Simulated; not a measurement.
# Al3GaN4: substituted relatives, part 2 of 3

Aim: put other elements on the sites of Al3GaN4 (Ga → Ge), relax each crystal within the symmetry of the start, and see how size, gap and stability follow.

DFT r2SCAN, scalar-relativistic, plane waves, PAW.

## (4) Coarse relaxation (Al3GeN4)

input.yaml reads:

```yaml
crystal:
  lattice:
    - [5.0297616665, 0.0, 6.08624e-05]
    - [0.0, 3.1197878856, 0.0]
    - [-0.0032853073, 0.0, 5.4014575637]
  atoms:
    - { symbol: Al, position: [0.5002216619, 0.5, 0.1672550744] }
    - { symbol: Al, position: [0.0006683707, 0.5, 0.8349019373] }
    - { symbol: Al, position: [0.0010043252, 0.0, 0.3316444639] }
    - { symbol: Ge, position: [0.4994946877, 0.0, 0.6662044643] }
    - { symbol: "N", position: [0.1107069788, 0.0, 0.6663170124] }
    - { symbol: "N", position: [0.1226755896, 0.5, 0.1671322917] }
    - { symbol: "N", position: [0.6254135998, 0.5, 0.8406810066] }
    - { symbol: "N", position: [0.6234137862, 0.0, 0.3258647496] }
basis:
  ecutwfc: 500
kpoints:
  mp_grid: { grid: [4, 6, 4] }
hamiltonian:
  xc: r2scan
scf:
  occupations: { method: gaussian, width: 0.1 }
output:
  forces: true
  stress: true
  eigenvalues: true
relax:
  adjacent_minimum: "off"
  f_tol: 0.05
  max_steps: 60
  cell: { stress_tol: 0.5 }
```

The run is started by

```console
dft run input.yaml --threads 2 --pin off --max-ram 5120MiB --backend cpu --events-out ev --progress --plain --runs-dir out
```

Output:

```text
Warning: RAYON_NUM_THREADS=2 ignored (pool sized by the plan → 2); use --threads N
Engine: dft, aarch64-unknown-linux-gnu
Pseudopotentials: kind: paw
Pseudopotential: Al, paw, valence charge 3, recommended cutoff 500 eV (meta_gga), Al.paw
Pseudopotential: Ge, paw, valence charge 14, recommended cutoff 500 eV (meta_gga), Ge.paw
Pseudopotential: N, paw, valence charge 5, recommended cutoff 500 eV (meta_gga), N.paw
Functional definition: r2SCAN
  parameter k0 = 0.174
  parameter k1 = 0.065
  parameter a1 = 4.9479
  exchange = r2scan_x(k0 = k0, k1 = k1, a1 = a1)
  correlation = r2scan_c
Crystal: 8 atoms, lattice volume = 84.759 Å³
Basis set: ecut = 500 eV, 2167 PW (Γ), exchange–correlation on 160×96×160 points (64 copies of the dense FFT grid, shifted against one another)
Bands: 30, of which v1, the nominal top of the filled ones, is band 22 counted from 1 (21 counted from 0)
Symmetry: 2 space group operations
Space group: Pm (ITA 6), of the structure as read, at distance tolerance 4.4e-5 Å
k-points: 40 of 96 (time reversal used)
Non-local potential: Al, projectors of the file, l = 0: 2, l = 1: 2, l = 2: 1
Non-local potential: Ge, projectors of the file, l = 0: 2, l = 1: 2, l = 2: 3, l = 3: 1
Non-local potential: N, projectors of the file, l = 0: 2, l = 1: 2, l = 2: 1
PAW form: soft (Blöchl's): semilocal exchange-correlation on the pseudo side does not see the compensation charge
PAW frozen core: Al, regenerated for the run's functional (the file was generated under x = pbe(κ = 0.804, μ = 0.2195149727645171), c = pbe(β = 0.06672455060314922))
PAW frozen core: Ge, regenerated for the run's functional (the file was generated under x = pbe(κ = 0.804, μ = 0.2195149727645171), c = pbe(β = 0.06672455060314922))
PAW frozen core: N, regenerated for the run's functional (the file was generated under x = pbe(κ = 0.804, μ = 0.2195149727645171), c = pbe(β = 0.06672455060314922))
PAW one-centre angular grid: Al, 302 points (default); XC on 160 Gauss nodes
PAW one-centre angular grid: Ge, 590 points (default); XC on 160 Gauss nodes
PAW one-centre angular grid: N, 302 points (default); XC on 160 Gauss nodes
Initial density: superposition of atomic densities (neutral atoms: chi_scale 0, normalization atom), corrected by the library's trained network
Initial wavefunctions: pseudopotential atomic-orbital guess
Functional: x = r2scan, c = r2scan; τ floored in thin density (d = 2e-4 eV/Å³)
SCF iter   1: F=—  HF=-7470.773326 eV  |F-HF|=—  |Δ(HF+E_count)|=         —  Δρ=8.86e-3  dr2=1.08e-1  dr2_τ=5.53e-1  ethr=1.77e-3  ⟨swp⟩=6.6  Hψ=5989  notcnv=0  defer=3
preconditioner: auto → Kerker (q_TF=auto, 2.437 Å⁻¹)  [metal: Δε(μ)=0.018 eV  Ē_g=13.970 eV  σ=0.100 eV  W_gap=0.10  n_scr=20 (ndim 8)  ℏωp=23.2 eV  f_vac=0.000  D(μ)=2.10/eV (n_scr^D=10)]
SCF iter   2: F=—  HF=-7471.009502 eV  |F-HF|=—  |Δ(HF+E_count)|=   2.36e-1  Δρ=6.43e-3  dr2=5.52e-2  dr2_τ=5.11e-4  ethr=2.51e-4  ⟨swp⟩=2.0  Hψ=2591  notcnv=0  defer=129
SCF iter   3: F=—  HF=-7471.002387 eV  |F-HF|=—  |Δ(HF+E_count)|=   7.11e-3  Δρ=2.94e-3  dr2=1.24e-2  dr2_τ=6.01e-4  ethr=1.28e-4  ⟨swp⟩=2.0  Hψ=1901  notcnv=0  defer=129
SCF iter   4: F=—  HF=-7470.998614 eV  |F-HF|=—  |Δ(HF+E_count)|=   3.77e-3  Δρ=1.14e-3  dr2=2.83e-3  dr2_τ=5.76e-5  ethr=2.88e-5  ⟨swp⟩=2.1  Hψ=1771  notcnv=0  defer=129
SCF iter   5: F=—  HF=-7470.998148 eV  |F-HF|=—  |Δ(HF+E_count)|=   4.66e-4  Δρ=4.76e-4  dr2=5.11e-4  dr2_τ=1.03e-5  ethr=6.58e-6  ⟨swp⟩=2.6  Hψ=1556  notcnv=0  defer=129
SCF iter   6: F=—  HF=-7470.998054 eV  |F-HF|=—  |Δ(HF+E_count)|=   9.45e-5  Δρ=2.31e-4  dr2=7.82e-5  dr2_τ=5.86e-6  ethr=1.19e-6  ⟨swp⟩=2.0  Hψ=1642  notcnv=0  defer=129
SCF iter   7: F=—  HF=-7470.998040 eV  |F-HF|=—  |Δ(HF+E_count)|=   1.43e-5  Δρ=9.09e-5  dr2=7.82e-6  dr2_τ=9.01e-7  ethr=1.82e-7  ⟨swp⟩=2.0  Hψ=1715  notcnv=0  defer=129
SCF iter   8: F=—  HF=-7470.998039 eV  |F-HF|=—  |Δ(HF+E_count)|=   2.97e-7  Δρ=3.19e-5  dr2=1.14e-6  dr2_τ=6.81e-8  ethr=1.82e-8  ⟨swp⟩=2.0  Hψ=1729  notcnv=0  defer=129
SCF iter   9: F=—  HF=-7470.998039 eV  |F-HF|=—  |Δ(HF+E_count)|=   1.17e-7  Δρ=1.02e-5  dr2=1.32e-7  dr2_τ=9.83e-9  ethr=2.65e-9  ⟨swp⟩=2.1  Hψ=1676  notcnv=0  defer=129
SCF iter  10: F=-7470.998039 eV  HF=-7470.998039 eV  |F-HF|=9.32e-9  |Δ(HF+E_count)|=   1.41e-8  Δρ=3.75e-6  dr2=1.73e-8  dr2_τ=1.53e-9  ethr=2.33e-10  ⟨swp⟩=9.9  Hψ=4966  notcnv=0
SCF 1 converged in 10 iterations: F = -7470.998039 eV  dr2 = 1.73e-8
relax step   1: F+E_penalty+E_count = -7470.99803922 eV  Δ(F+E_penalty+E_count) = +0.000e0 eV  max|allowed force component| = 6.382e-1 eV/Å  Δτ_max = 0.0000 Å  P = +9.328 GPa  Ω = 84.759 Å³  (10 SCF iters, dr2 threshold 1.00e-7 eV, accepted)
Crystal: 8 atoms, lattice volume = 86.865 Å³
Basis set: ecut = 500 eV, 2213 PW (Γ), exchange–correlation on 160×96×160 points (64 copies of the dense FFT grid, shifted against one another)
Initial density: handed on by an earlier stage of this run
Initial wavefunctions: those handed on with the density
iter 1 solved again at ethr=6.53e-5 eV; its pass at ethr=3.10e-3 eV (dr2=2.81e-2 eV) is discarded
SCF iter   1: F=—  HF=-7471.124095 eV  |F-HF|=—  |Δ(HF+E_count)|=         —  Δρ=5.84e-3  dr2=2.81e-2  dr2_τ=5.79e-2  ethr=6.53e-5  ⟨swp⟩=1.0  Hψ=6751  notcnv=0
preconditioner: auto → Kerker (q_TF=auto, 2.427 Å⁻¹)  [metal: Δε(μ)=0.065 eV  Ē_g=13.662 eV  σ=0.100 eV  W_gap=0.35  n_scr=20 (ndim 8)  ℏωp=22.9 eV  f_vac=0.000  D(μ)=1.83/eV (n_scr^D=8)]
SCF iter   2: F=—  HF=-7471.135688 eV  |F-HF|=—  |Δ(HF+E_count)|=   1.16e-2  Δρ=2.81e-3  dr2=6.91e-3  dr2_τ=3.08e-4  ethr=6.53e-5  ⟨swp⟩=2.8  Hψ=1999  notcnv=0
SCF iter   3: F=—  HF=-7471.134911 eV  |F-HF|=—  |Δ(HF+E_count)|=   7.76e-4  Δρ=9.06e-4  dr2=7.57e-4  dr2_τ=3.02e-5  ethr=1.61e-5  ⟨swp⟩=2.5  Hψ=1749  notcnv=0
SCF iter   4: F=—  HF=-7471.134997 eV  |F-HF|=—  |Δ(HF+E_count)|=   8.59e-5  Δρ=3.58e-4  dr2=1.54e-4  dr2_τ=1.41e-5  ethr=1.76e-6  ⟨swp⟩=2.0  Hψ=2041  notcnv=0
SCF iter   5: F=—  HF=-7471.134971 eV  |F-HF|=—  |Δ(HF+E_count)|=   2.63e-5  Δρ=1.29e-4  dr2=2.66e-5  dr2_τ=7.37e-7  ethr=3.58e-7  ⟨swp⟩=2.0  Hψ=2045  notcnv=0
SCF iter   6: F=—  HF=-7471.134969 eV  |F-HF|=—  |Δ(HF+E_count)|=   1.42e-6  Δρ=6.22e-5  dr2=6.24e-6  dr2_τ=2.29e-7  ethr=6.19e-8  ⟨swp⟩=2.2  Hψ=2044  notcnv=0
SCF iter   7: F=—  HF=-7471.134968 eV  |F-HF|=—  |Δ(HF+E_count)|=   1.00e-6  Δρ=2.48e-5  dr2=1.31e-6  dr2_τ=5.86e-8  ethr=1.45e-8  ⟨swp⟩=2.1  Hψ=2029  notcnv=0
SCF iter   8: F=-7471.134968 eV  HF=-7471.134968 eV  |F-HF|=9.41e-8  |Δ(HF+E_count)|=   2.74e-7  Δρ=1.16e-5  dr2=1.85e-7  dr2_τ=1.13e-8  ethr=1.86e-9  ⟨swp⟩=5.9  Hψ=4861  notcnv=0
SCF 2 converged in 8 iterations: F = -7471.134968 eV  dr2 = 1.85e-7
relax step   2: F+E_penalty+E_count = -7471.13496801 eV  Δ(F+E_penalty+E_count) = -1.369e-1 eV  max|allowed force component| = 4.814e-1 eV/Å  Δτ_max = 0.0267 Å  P = +4.454 GPa  Ω = 86.865 Å³  energy of the carried Pulay correction = -6.711e-4 eV  (8 SCF iters, dr2 threshold 8.00e-7 eV, accepted)
Crystal: 8 atoms, lattice volume = 89.477 Å³
Basis set: ecut = 500 eV, 2247 PW (Γ), exchange–correlation on 160×96×160 points (64 copies of the dense FFT grid, shifted against one another)
iter 1 solved again at ethr=1.92e-4 eV; its pass at ethr=3.10e-3 eV (dr2=8.27e-2 eV) is discarded
SCF iter   1: F=—  HF=-7471.194363 eV  |F-HF|=—  |Δ(HF+E_count)|=         —  Δρ=9.19e-3  dr2=8.28e-2  dr2_τ=1.91e-1  ethr=1.92e-4  ⟨swp⟩=1.0  Hψ=6530  notcnv=0
preconditioner: auto → Kerker (q_TF=auto, 2.415 Å⁻¹)  [metal: Δε(μ)=0.023 eV  Ē_g=13.348 eV  σ=0.100 eV  W_gap=0.13  n_scr=20 (ndim 8)  ℏωp=22.6 eV  f_vac=0.000  D(μ)=2.24/eV (n_scr^D=10)]
SCF iter   2: F=—  HF=-7471.218247 eV  |F-HF|=—  |Δ(HF+E_count)|=   2.39e-2  Δρ=4.70e-3  dr2=2.37e-2  dr2_τ=6.04e-4  ethr=1.92e-4  ⟨swp⟩=3.0  Hψ=2193  notcnv=0
SCF iter   3: F=—  HF=-7471.214988 eV  |F-HF|=—  |Δ(HF+E_count)|=   3.26e-3  Δρ=1.38e-3  dr2=2.92e-3  dr2_τ=8.31e-5  ethr=5.50e-5  ⟨swp⟩=2.6  Hψ=2103  notcnv=0
SCF iter   4: F=—  HF=-7471.215011 eV  |F-HF|=—  |Δ(HF+E_count)|=   2.37e-5  Δρ=6.01e-4  dr2=4.47e-4  dr2_τ=3.94e-5  ethr=6.79e-6  ⟨swp⟩=2.1  Hψ=2038  notcnv=0
SCF iter   5: F=—  HF=-7471.214947 eV  |F-HF|=—  |Δ(HF+E_count)|=   6.45e-5  Δρ=2.42e-4  dr2=1.17e-4  dr2_τ=2.37e-6  ethr=1.04e-6  ⟨swp⟩=2.0  Hψ=2056  notcnv=0
SCF iter   6: F=—  HF=-7471.214928 eV  |F-HF|=—  |Δ(HF+E_count)|=   1.85e-5  Δρ=1.00e-4  dr2=2.25e-5  dr2_τ=6.13e-7  ethr=2.72e-7  ⟨swp⟩=2.2  Hψ=2030  notcnv=0
SCF iter   7: F=—  HF=-7471.214925 eV  |F-HF|=—  |Δ(HF+E_count)|=   3.06e-6  Δρ=4.89e-5  dr2=2.91e-6  dr2_τ=2.45e-7  ethr=5.24e-8  ⟨swp⟩=3.0  Hψ=2081  notcnv=0
SCF iter   8: F=-7471.214925 eV  HF=-7471.214925 eV  |F-HF|=5.08e-9  |Δ(HF+E_count)|=   2.07e-7  Δρ=1.57e-5  dr2=2.57e-7  dr2_τ=1.76e-8  ethr=1.86e-9  ⟨swp⟩=6.2  Hψ=5140  notcnv=0
SCF 3 converged in 8 iterations: F = -7471.214925 eV  dr2 = 2.57e-7
relax step   3: F+E_penalty+E_count = -7471.21492524 eV  Δ(F+E_penalty+E_count) = -7.996e-2 eV  max|allowed force component| = 4.116e-1 eV/Å  Δτ_max = 0.0591 Å  P = -1.212 GPa  Ω = 89.477 Å³  energy of the carried Pulay correction = -1.481e-3 eV  (8 SCF iters, dr2 threshold 8.00e-7 eV, accepted)
[... 13 lines left out ...]
relax step   4: F+E_penalty+E_count = -7471.25286112 eV  Δ(F+E_penalty+E_count) = -3.794e-2 eV  max|allowed force component| = 3.102e-1 eV/Å  Δτ_max = 0.0517 Å  P = -1.882 GPa  Ω = 89.593 Å³  energy of the carried Pulay correction = -1.516e-3 eV  (8 SCF iters, dr2 threshold 8.00e-7 eV, accepted)
[... 14 lines left out ...]
relax step   5: F+E_penalty+E_count = -7471.10212118 eV  Δ(F+E_penalty+E_count) = +1.507e-1 eV  max|allowed force component| = 1.140e0 eV/Å  Δτ_max = 0.1951 Å  P = -1.591 GPa  Ω = 88.722 Å³  energy of the carried Pulay correction = -1.249e-3 eV  (9 SCF iters, dr2 threshold 8.00e-7 eV, rejected (line search))
[... 16 lines left out ...]
relax step   6: F+E_penalty+E_count = -7471.28866031 eV  Δ(F+E_penalty+E_count) = -3.580e-2 eV  max|allowed force component| = 2.379e-1 eV/Å  Δτ_max = 0.0476 Å  P = -0.404 GPa  Ω = 88.743 Å³  energy of the carried Pulay correction = -1.256e-3 eV  (11 SCF iters, accepted)
[... 14 lines left out ...]
relax step   7: F+E_penalty+E_count = -7471.28552975 eV  Δ(F+E_penalty+E_count) = +3.131e-3 eV  max|allowed force component| = 2.852e-1 eV/Å  Δτ_max = 0.0694 Å  P = -0.309 GPa  Ω = 88.049 Å³  energy of the carried Pulay correction = -1.041e-3 eV  (8 SCF iters, dr2 threshold 8.00e-7 eV, rejected (line search))
[... 12 lines left out ...]
relax step   8: F+E_penalty+E_count = -7471.29992118 eV  Δ(F+E_penalty+E_count) = -1.126e-2 eV  max|allowed force component| = 5.982e-2 eV/Å  Δτ_max = 0.0338 Å  P = -0.267 GPa  Ω = 88.384 Å³  energy of the carried Pulay correction = -1.145e-3 eV  (8 SCF iters, accepted)
[... 11 lines left out ...]
relax step   9: F+E_penalty+E_count = -7471.30055625 eV  Δ(F+E_penalty+E_count) = -6.351e-4 eV  max|allowed force component| = 3.413e-2 eV/Å  Δτ_max = 0.0119 Å  P = +0.067 GPa  Ω = 88.137 Å³  energy of the carried Pulay correction = -1.068e-3 eV  (6 SCF iters, dr2 threshold 2.24e-7 eV, accepted)
Initial wavefunctions: pseudopotential atomic-orbital guess (no wavefunctions were taken with the density)
iter 1 solved again at ethr=1.10e-7 eV; its pass at ethr=3.10e-3 eV (dr2=4.72e-5 eV) is discarded
SCF iter   1: F=—  HF=-7471.301691 eV  |F-HF|=—  |Δ(HF+E_count)|=         —  Δρ=1.74e-4  dr2=1.11e-6  dr2_τ=2.12e-6  ethr=1.10e-7  ⟨swp⟩=2.9  Hψ=8566  notcnv=0
preconditioner: auto → Resta (q_TF=auto, 2.421 Å⁻¹)  ε∞=3.9  [insulator: Δε(μ)=0.110 eV  Ē_g=13.438 eV  σ=0.100 eV  W_gap=0.55  n_scr=20 (ndim 8)  ℏωp=22.7 eV  f_vac=0.000  D(μ)=2.25/eV (n_scr^D=10)  ε∞_Penn≈3.9]
SCF iter   2: F=—  HF=-7471.301768 eV  |F-HF|=—  |Δ(HF+E_count)|=   7.73e-5  Δρ=8.90e-5  dr2=3.54e-7  dr2_τ=1.41e-6  ethr=2.58e-9  ⟨swp⟩=2.0  Hψ=2057  notcnv=0
SCF iter   3: F=—  HF=-7471.301791 eV  |F-HF|=—  |Δ(HF+E_count)|=   2.29e-5  Δρ=1.76e-5  dr2=1.81e-8  dr2_τ=5.32e-8  ethr=8.24e-10  ⟨swp⟩=2.0  Hψ=1913  notcnv=0
SCF iter   4: F=-7471.301792 eV  HF=-7471.301792 eV  |F-HF|=5.39e-9  |Δ(HF+E_count)|=   8.50e-7  Δρ=1.84e-6  dr2=1.39e-9  dr2_τ=4.10e-10  ethr=1.86e-11  ⟨swp⟩=5.8  Hψ=4692  notcnv=0
SCF 10 converged in 4 iterations: F = -7471.301792 eV  dr2 = 1.39e-9
relax step  10: F+E_penalty+E_count = -7471.30179187 eV  Δ(F+E_penalty+E_count) = -1.236e-3 eV  max|allowed force component| = 3.412e-2 eV/Å  Δτ_max = 0.0000 Å  P = +0.075 GPa  Ω = 88.137 Å³  stress off target by 1.96e-1 GPa  SCF on the basis re-selected at this cell (its energy is not comparable with the rows above)  (4 SCF iters)
basis re-selected at this cell: Δ(F+E_penalty+E_count) = -1.236e-3 eV, ΔP = +0.008 GPa vs the last step (what re-selecting the basis moved, of the pressure what is left beyond the Pulay correction that the steps carried, after the strain that the cell walked since its last selection, with what the two solves' SCF thresholds leave and, on support functions, any second-order correction that the steps lacked; it is no measure of the basis error at this ecutwfc). This SCF's stress stands 1.96e-1 GPa from its target on what of the cell is left free (relax.cell.stress_tol is 5.00e-1 GPa) and its largest allowed force component is 3.41e-2 eV/Å (relax.f_tol is 5.00e-2 eV/Å): within both
SCF converged after 4 iterations
Free energy (F): -7471.301792 eV
Harris-Foulkes:  -7471.301792 eV  (|F-HF|=5.39e-9)
Internal energy: -7471.290537 eV  (E = F + TS)
E sigma→0 (E₀):  -7471.296164 eV
Entropy (-TS):   -0.011255 eV (-1.407 meV/atom)
Fermi energy:    11.021880 eV
--- Per-component energies (eV) ---
  E_band       = -99.204497
  E_kinetic    = 721.160677
  E_local      = -3587.695210  (includes V_loc(G=0)·N_el)
  E_nonlocal   = 628.648878
  E_hartree    = 1516.844712
  E_xc         = -424.386867
  E_vxc        = -509.128977  (∫ρ·V_xc dr)
  E_paw        = -3969.320790  (= ΣΔE_a)
  E_vpaw       = -413.949513  (= ΣTr[D̂ρ^β])
  E_aug_tail   = 0.000085  (compensation charges beyond the density's cutoff)
  E_vtau       = 28.069991  (kinetic-family band-sum trace: ∫τ·v_τ [+ j·A + Jᵃ·Aᵃ] dr)
  E_ewald      = -2355.157673
  E_core_change = -1.384348  (= ΣΔE_core)
  E_smearing   = -0.011255  (= −TS)
  E_closure    = -0.000000  (closes the sum)
  Σ components = -7471.301792   (vs F -7471.301792, Δ=0.00e0)
--- Forces (eV/Å), atoms counted from 1 ---
  atom   1  Al    -0.01384854     0.00000000     0.01351290
  atom   2  Al     0.02269870     0.00000000     0.01469510
  atom   3  Al    -0.00191235     0.00000000    -0.01418443
  atom   4  Ge    -0.02667886    -0.00000000    -0.01193353
  atom   5  N     -0.00867963    -0.00000000     0.00314588
  atom   6  N     -0.00737898    -0.00000000    -0.01771828
  atom   7  N      0.03412276    -0.00000000     0.01109773
  atom   8  N      0.00169807     0.00000000     0.00137812
  max |Σ_I F_I| component: 2.12e-5 eV/Å
--- Stress (GPa, compression-positive) ---
        0.141972       0.000000       0.091821
        0.000000       0.044655       0.000000
        0.091908       0.000000       0.039863
  P = ⅓ Tr σ = 0.0755 GPa (0.755 kbar)
--- Band table (eV; the first three rows and the last of 40) ---
  k-point 0: bands = ["-16.2737", "-16.1913", "-16.1870", "-16.1606", "-16.1499", "-8.9042", "-6.9923", "-6.5212", "-5.8580", "-0.0405", "1.5255", "2.8739", "3.4328", "5.0527", "5.5305", "6.4033", "6.5376", "6.6180", "7.0419", "7.1521", "7.2365", "9.6623", "12.3990", "13.1144", "14.1781", "15.2801", "16.6836", "16.7042", "17.5722", "18.9390"]
  k-point 1: bands = ["-16.2737", "-16.1911", "-16.1870", "-16.1606", "-16.1499", "-8.7394", "-7.2611", "-6.5313", "-5.8928", "0.3123", "1.8687", "2.7831", "3.4687", "5.1789", "5.4530", "6.0545", "6.2313", "6.3012", "6.6626", "7.0477", "7.1681", "10.5190", "12.5871", "13.7535", "14.5528", "15.2697", "16.3531", "16.9631", "17.3476", "18.2980"]
  k-point 2: bands = ["-16.2738", "-16.1908", "-16.1870", "-16.1606", "-16.1499", "-8.4797", "-7.6591", "-6.4171", "-6.0123", "0.7537", "1.9261", "3.2100", "3.7018", "4.5365", "5.1770", "5.3711", "5.9772", "6.6357", "6.7667", "6.8339", "7.0575", "11.3510", "12.6114", "14.5801", "14.8749", "15.4726", "15.8144", "16.4944", "17.2808", "18.1489"]
  k-point 39: bands = ["-16.2678", "-16.2036", "-16.1829", "-16.1777", "-16.1170", "-6.7674", "-6.3057", "-6.1409", "-6.1063", "-0.6127", "1.5937", "1.8103", "1.8744", "5.1367", "5.3717", "5.5609", "5.6431", "5.8947", "5.9104", "6.0373", "6.1684", "10.1477", "11.7015", "12.6135", "13.3565", "14.5602", "15.9317", "16.9509", "17.0801", "17.3472"]
--- Relaxed structure (9 steps of the walk, 7 accepted, 1 SCFs on fresh bases) ---
  F+E_penalty+E_count = -7471.30179187 eV   max|allowed force component| = 3.412e-2 eV/Å   (the final SCF, on the basis selected at the relaxed cell)
  cell:  # Å, volume = 88.1366 Å³
    - [5.1901762298620655, 4.676528512758371e-17, -0.14034721804964073]
    - [2.900706361156482e-17, 3.104644144453634, -1.391012366003279e-17]
    - [-0.1541751020890467, -2.41138957300787e-17, 5.473857118249622]
  atoms:
    - { symbol: Al, position: [0.5052824924614615, 0.5, 0.16291086151643286] }
    - { symbol: Al, position: [-0.011717480453951684, 0.5, 0.852404950945078] }
    - { symbol: Al, position: [0.01358748969900038, -3.277754055803409e-18, 0.3373283863590018] }
    - { symbol: Ge, position: [0.48265628985640957, 1.0059518995245008e-17, 0.6487601016787317] }
    - { symbol: N, position: [0.08790564370263942, -1.1564834955937895e-17, 0.6863722410274218] }
    - { symbol: N, position: [0.13911114382742207, 0.5, 0.17925858872452793] }
    - { symbol: N, position: [0.6144214239652663, 0.5, 0.8349287786775599] }
    - { symbol: N, position: [0.6523519968417525, 1.6046819190033192e-17, 0.2980370912712468] }
```

Run time: 1.8 min. Hardware: 2 threads of Arm Neoverse V2, shared host; peak memory 0.52 GiB.

Step by step:

| step | energy from step 1 (eV/cell) | largest force component (eV/Å) | pressure (GPa) | volume (Å³) |
| --- | --- | --- | --- | --- |
| 1 | 0.0000 | 0.6382 | 9.33 | 84.76 |
| 2 | -0.1369 | 0.4814 | 4.45 | 86.87 |
| 3 | -0.2169 | 0.4116 | -1.21 | 89.48 |
| 4 | -0.2548 | 0.3102 | -1.88 | 89.59 |
| 5 | -0.1041 | 1.1404 | -1.59 | 88.72 |
| 6 | -0.2906 | 0.2379 | -0.40 | 88.74 |
| 7 | -0.2875 | 0.2852 | -0.31 | 88.05 |
| 8 | -0.3019 | 0.0598 | -0.27 | 88.38 |
| 9 | -0.3025 | 0.0341 | 0.07 | 88.14 |
| 10 | -0.3038 | 0.0341 | 0.08 | 88.14 |

Step 1 is the start. Step 10 repeats the geometry before it on a plane-wave basis chosen anew for that cell, so its energy need not be comparable with the rows above. Steps 5, 7 were tried and not accepted.

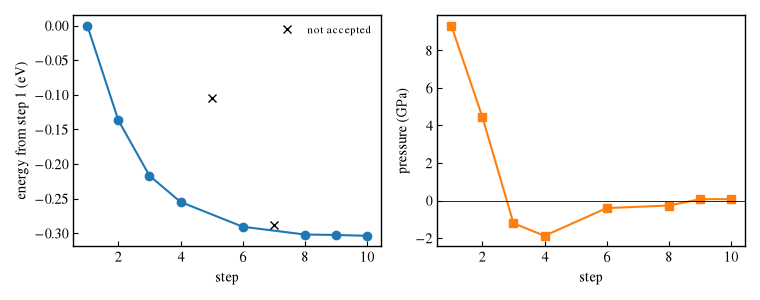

Energy and pressure along the relaxation.

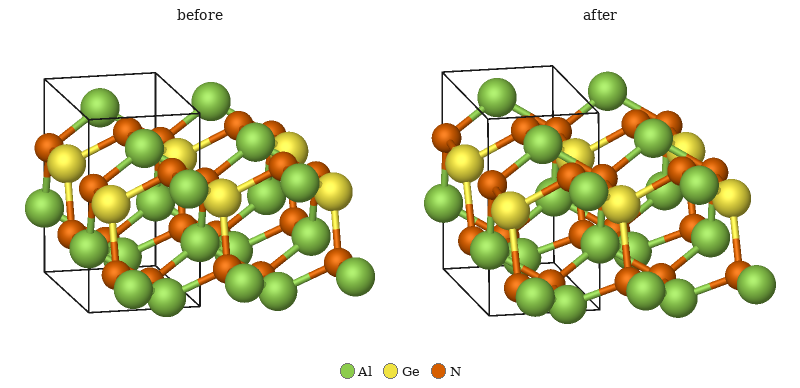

The structure before (left) and after (right) the relaxation, drawn at the same scale.

|  | before | after | change |
| --- | --- | --- | --- |
| a (Å) | 5.030 | 5.192 | +3.2 % |
| b (Å) | 3.120 | 3.105 | -0.5 % |
| c (Å) | 5.401 | 5.476 | +1.4 % |
| β (°) | 90.03 | 93.16 | +3.5 % |
| volume (Å³/atom) | 10.59 | 11.02 | +4.0 % |
| shortest distance (Å) | 1.873 | 1.865 | -0.4 % |
| space group (0.01 Å) | Pm | Pm | same |

Forces and stress were held to the start's 2 operations: a distortion of lower symmetry was not tested.

(Continued in part 3 of 3.)
